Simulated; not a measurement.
**CH₂AlBClF: a spread of methods and bases**

Aim: run CH₂AlBClF under a spread of inputs, and see what each costs and gives.

Method: the settings change from run to run; program: unnamed code, Gaussian basis.

## Step 1: The molecule

An earlier PBE0-D4 in a triple-zeta def2 set relaxation fixed the geometry.

7 atoms, charge 0, spin multiplicity 1.

Atoms are counted from 1 here; the program's logs count them from 0.

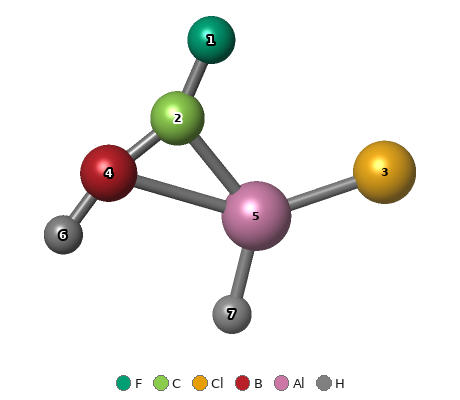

The geometry (fluorine teal, carbon green, chlorine amber, boron red, aluminium pink, hydrogen grey); atoms are numbered from 1 in the order of the file.

## Step 2: CAM-B3LYP/aug-cc-pVTZ

This run has finite nuclei, D3(BJ) with three-body dispersion.

Contents of in.yaml:

```yaml
crystal:
  periodic: [false, false, false]
  atoms:
    - {symbol: F, position_ang: [-1.452141, -1.663185, 0.063506]}
    - {symbol: C, position_ang: [-0.949180, -0.460170, 0.242163]}
    - {symbol: Cl, position_ang: [1.734099, -1.810998, -1.289983]}
    - {symbol: B, position_ang: [-1.054205, 0.809841, 0.689480]}
    - {symbol: Al, position_ang: [0.907501, -0.106975, -0.404882]}
    - {symbol: H, position_ang: [-0.849277, 1.932230, 0.963825]}
    - {symbol: H, position_ang: [1.724504, 1.231157, -0.309810]}
basis:
  gaussian: {orbitals: aug-cc-pVTZ, nuclear_model: gaussian}
hamiltonian: {xc: {name: CAM-B3LYP}, dispersion: d3bjatm}
output: {forces: true}
```

Started as:

```bash
$ dft run in.yaml --threads 2 --pin off --events-out ev --progress --plain --max-ram 4352MiB
```

The program printed, shortened:

```text
Functional definition: CAM-B3LYP
  name "CAM-B3LYP"
  cite "Yanai, Tew & Handy, Chem. Phys. Lett. 393, 51 (2004) doi:10.1016/j.cplett.2004.06.011"
  cite "Iikura, Tsuneda, Yanai & Hirao, J. Chem. Phys. 115, 3540 (2001) doi:10.1063/1.1383587"
  cite "Becke, Phys. Rev. A 38, 3098 (1988) doi:10.1103/PhysRevA.38.3098"
  cite "Lee, Yang & Parr, Phys. Rev. B 37, 785 (1988) doi:10.1103/PhysRevB.37.785"
  cite "Vosko, Wilk & Nusair, Can. J. Phys. 58, 1200 (1980) doi:10.1139/p80-159"
[...]
  # Exact exchange under (alpha + beta erf(omega r))/r, Becke's under what is left of 1/r.
[...]
1483 factors; their error is unknown
503 factors; integrals over basis functions are off by at most 3.9e-5 eV
[...]
mean field -23583.05223517 eV, -866.6611844757 hartree, gradient 9.0e-5 eV, S^2 0.000000; 0 other end points of the search recorded, 0 dependent functions left out
[...]
reference -23583.05238041 eV, -866.6611898130 hartree; 26, 26 occupied and 258, 258 virtual orbitals, 1483 factors
Total energy: -23583.18824260 eV, -866.6661826565 hartree
Atom 0 at    -1.452141    -1.663185     0.063506 Å, force    -0.141709    -0.258765    -0.024543 eV/Å
Atom 1 at    -0.949180    -0.460170     0.242163 Å, force     0.285890     0.845748     0.151840 eV/Å
Atom 2 at     1.734099    -1.810998    -1.289983 Å, force     0.039483    -0.054972    -0.033623 eV/Å
Atom 3 at    -1.054205     0.809841     0.689480 Å, force    -0.063793    -0.294367    -0.067061 eV/Å
Atom 4 at     0.907501    -0.106975    -0.404882 Å, force     0.009173     0.053912     0.013976 eV/Å
Atom 5 at    -0.849277     1.932230     0.963825 Å, force    -0.058401    -0.173297    -0.031317 eV/Å
Atom 6 at     1.724504     1.231157    -0.309810 Å, force    -0.070642    -0.118258    -0.009272 eV/Å
Dipole moment:    -0.050388     0.449058     0.164149 e Å
```

It took 17 s on 2 threads of Arm Neoverse V1, shared host; peak memory 1.2 GiB.

Largest force 0.906 eV/Å, dipole 2.31 D.

## Step 3: SVWN5/ANO-RCC-VTZP

This run has charge +1, multiplicity 2, relativity set to scalar, the search for lower states set to off.

Changes to in.yaml since step 2:

```diff
@@ -11,4 +11,7 @@
 basis:
-  gaussian: {orbitals: aug-cc-pVTZ, nuclear_model: gaussian}
-hamiltonian: {xc: {name: CAM-B3LYP}, dispersion: d3bjatm}
+  gaussian: {orbitals: ANO-RCC-VTZP}
+total_charge: 1
+magnetization: {spin_polarized: true, initial_magnetization: 1}
+hamiltonian: {xc: {name: SVWN5}, pseudopotentials: {relativity: scalar}}
+scf: {lower_state_search: off}
 output: {forces: true}
```

Launched as before.

The program printed, shortened:

```text
Functional definition: SVWN5
  name "SVWN5"
  cite "Dirac, Proc. Camb. Phil. Soc. 26, 376 (1930) doi:10.1017/S0305004100016108"
  cite "Slater, Phys. Rev. 81, 385 (1951) doi:10.1103/PhysRev.81.385"
  cite "Vosko, Wilk & Nusair, Can. J. Phys. 58, 1200 (1980) doi:10.1139/p80-159"
[...]
1494 factors; their error is unknown
[...]
mean field -23524.47179406 eV, -864.5083929722 hartree, gradient 1.6e-6 eV, S^2 0.751254; 0 other end points of the search recorded, 0 dependent functions left out
[...]
reference -23524.47185046 eV, -864.5083950448 hartree; 26, 25 occupied and 160, 161 virtual orbitals, 1494 factors
Total energy: -23524.47185046 eV, -864.5083950448 hartree
Relativity: scalar
Atom 0 at    -1.452141    -1.663185     0.063506 Å, force     0.832147     2.138903     0.380392 eV/Å
Atom 1 at    -0.949180    -0.460170     0.242163 Å, force    -1.381830    -4.358607    -0.904136 eV/Å
Atom 2 at     1.734099    -1.810998    -1.289983 Å, force    -0.439668     0.284993     0.283547 eV/Å
Atom 3 at    -1.054205     0.809841     0.689480 Å, force    -0.611836     1.877004     0.991318 eV/Å
Atom 4 at     0.907501    -0.106975    -0.404882 Å, force     1.758583    -0.323179    -0.922730 eV/Å
Atom 5 at    -0.849277     1.932230     0.963825 Å, force     0.009826     0.284613    -0.000692 eV/Å
Atom 6 at     1.724504     1.231157    -0.309810 Å, force    -0.167222     0.096273     0.172301 eV/Å
Dipole moment:    -0.483892     0.932434     0.486670 e Å
Checks for a lower state left out: stability, starts, cluster_reference, orbital_swaps, neighbouring_geometries, increment
```

Wall time 12 s (2 threads of Arm Neoverse V1, shared host); peak memory 0.58 GiB.

Largest force 4.661 eV/Å, ⟨S²⟩ 0.751.

## Step 4: SPW92/def2-mTZVP

Options: atoms shaken by 0.03 Å, a point charge of 2.00 e beside it.

Contents of in.yaml:

```yaml
crystal:
  periodic: [false, false, false]
  atoms:
    - {symbol: F, position_ang: [-1.436259, -1.644205, 0.101454]}
    - {symbol: C, position_ang: [-0.914695, -0.533781, 0.220867]}
    - {symbol: Cl, position_ang: [1.745031, -1.818503, -1.321495]}
    - {symbol: B, position_ang: [-1.042813, 0.800408, 0.682117]}
    - {symbol: Al, position_ang: [0.950151, -0.147594, -0.416834]}
    - {symbol: H, position_ang: [-0.801941, 1.965154, 0.973623]}
    - {symbol: H, position_ang: [1.723918, 1.245888, -0.293052]}
basis:
  gaussian: {orbitals: def2-mTZVP, point_charges: [{charge: 2.00, position_ang: [4.735, -0.401, -0.363]}]}
hamiltonian: {xc: {name: SPW92}}
```

Launched as before.

The program printed:

```text
Functional definition: SPW92
  name "SPW92"
  cite "Dirac, Proc. Camb. Phil. Soc. 26, 376 (1930) doi:10.1017/S0305004100016108"
  cite "Slater, Phys. Rev. 81, 385 (1951) doi:10.1103/PhysRev.81.385"
  cite "Perdew & Wang, Phys. Rev. B 45, 13244 (1992) doi:10.1103/PhysRevB.45.13244"
  exchange = slater_x
  correlation = pw_c
1049 factors; their error is unknown
mean field evaluation 1: about -23474.5046 eV, gradient 5.0e1 eV
mean field evaluation 2: about -23430.1450 eV, gradient 1.0e2 eV
mean field evaluation 4: about -23480.2747 eV, gradient 1.2e1 eV
mean field evaluation 8: about -23480.7232 eV, gradient 2.5e-1 eV
mean field evaluation 16: about -23480.6955 eV, gradient 2.2e-4 eV
mean field -23480.69546388 eV, -862.8996425105 hartree, gradient 5.3e-5 eV, S^2 0.000000; 1 other end points of the search recorded, 0 dependent functions left out
reference -23480.69550593 eV, -862.8996440559 hartree; 26, 26 occupied and 81, 81 virtual orbitals, 1049 factors
Total energy: -23480.69550593 eV, -862.8996440559 hartree
```

Wall time 1.1 s (2 threads of Arm Neoverse V1, shared host).

## Step 5: HF/def2-mTZVP

Set apart from the defaults: a grid of angular degree 11, a point charge of 0.50 e beside it.

Contents of in.yaml:

```yaml
crystal:
  periodic: [false, false, false]
  atoms:
    - {symbol: F, position_ang: [-1.452141, -1.663185, 0.063506]}
    - {symbol: C, position_ang: [-0.949180, -0.460170, 0.242163]}
    - {symbol: Cl, position_ang: [1.734099, -1.810998, -1.289983]}
    - {symbol: B, position_ang: [-1.054205, 0.809841, 0.689480]}
    - {symbol: Al, position_ang: [0.907501, -0.106975, -0.404882]}
    - {symbol: H, position_ang: [-0.849277, 1.932230, 0.963825]}
    - {symbol: H, position_ang: [1.724504, 1.231157, -0.309810]}
basis:
  gaussian: {orbitals: def2-mTZVP, final_grid: {core_spheres: 5, valence_spheres: 4, degree: 11}, point_charges: [{charge: 0.50, position_ang: [6.506, 0.836, -0.392]}]}
hamiltonian: {xc: {name: HF}}
```

Launched as before.

The program printed:

```text
Functional definition: HF
  name "HF"
  cite "Fock, Z. Phys. 61, 126 (1930) doi:10.1007/BF01340294"
  parent pbe
  exchange = exact_x
  correlation = 0
947 factors; integrals over basis functions are off by at most 8.5e-4 eV
mean field evaluation 1: about -23525.1568 eV, gradient 2.6e1 eV
mean field evaluation 2: about -23525.2941 eV, gradient 2.6e1 eV
mean field evaluation 4: about -23527.3892 eV, gradient 3.7e0 eV
mean field evaluation 8: about -23527.4368 eV, gradient 3.3e-1 eV
mean field -23527.43806514 eV, -864.6174014236 hartree, gradient 1.6e-5 eV, S^2 0.000000; 0 other end points of the search recorded, 0 dependent functions left out
reference -23527.43806514 eV, -864.6174014236 hartree; 26, 26 occupied and 81, 81 virtual orbitals, 947 factors
Total energy: -23527.43806514 eV, -864.6174014236 hartree
```

It took 0.8 s on 2 threads of Arm Neoverse V1, shared host.

## Step 6: PBE/pcseg-2

This run has coordinates scaled by 1.05, D4 dispersion.

Contents of in.yaml:

```yaml
crystal:
  periodic: [false, false, false]
  atoms:
    - {symbol: F, position_ang: [-1.524748, -1.746345, 0.066681]}
    - {symbol: C, position_ang: [-0.996639, -0.483178, 0.254271]}
    - {symbol: Cl, position_ang: [1.820804, -1.901548, -1.354482]}
    - {symbol: B, position_ang: [-1.106916, 0.850333, 0.723954]}
    - {symbol: Al, position_ang: [0.952876, -0.112323, -0.425126]}
    - {symbol: H, position_ang: [-0.891741, 2.028842, 1.012017]}
    - {symbol: H, position_ang: [1.810730, 1.292714, -0.325301]}
basis:
  gaussian: {orbitals: pcseg-2}
hamiltonian: {xc: {name: PBE}, dispersion: d4}
output: {forces: true}
```

Same command.

The program printed, shortened:

```text
Functional definition: PBE
  name "PBE"
  cite "Perdew, Burke & Ernzerhof, Phys. Rev. Lett. 77, 3865 (1996) doi:10.1103/PhysRevLett.77.3865"
  parent pbe
[...]
1127 factors; their error is unknown
[...]
mean field -23570.38041429 eV, -866.1955036474 hartree, gradient 1.0e-5 eV, S^2 0.000000; 0 other end points of the search recorded, 0 dependent functions left out
[...]
reference -23570.38046570 eV, -866.1955055369 hartree; 26, 26 occupied and 160, 160 virtual orbitals, 1127 factors
Total energy: -23570.53762301 eV, -866.2012809613 hartree
Atom 0 at    -1.524748    -1.746345     0.066681 Å, force     0.687447     1.848068     0.309007 eV/Å
Atom 1 at    -0.996639    -0.483178     0.254271 Å, force     0.190293     0.868008     0.197092 eV/Å
Atom 2 at     1.820804    -1.901548    -1.354482 Å, force    -0.489636     1.015767     0.526481 eV/Å
Atom 3 at    -1.106916     0.850333     0.723954 Å, force     0.261798    -1.404688    -0.554240 eV/Å
Atom 4 at     0.952876    -0.112323    -0.425126 Å, force    -0.055623    -0.458066    -0.124052 eV/Å
Atom 5 at    -0.891741     2.028842     1.012017 Å, force    -0.162653    -1.139305    -0.296619 eV/Å
Atom 6 at     1.810730     1.292714    -0.325301 Å, force    -0.431626    -0.729784    -0.057669 eV/Å
Dipole moment:    -0.055607     0.509160     0.185573 e Å
```

Wall time 3.2 s (2 threads of Arm Neoverse V1, shared host).

Largest force 1.996 eV/Å, dipole 2.62 D.

[end of part 1 of 2]
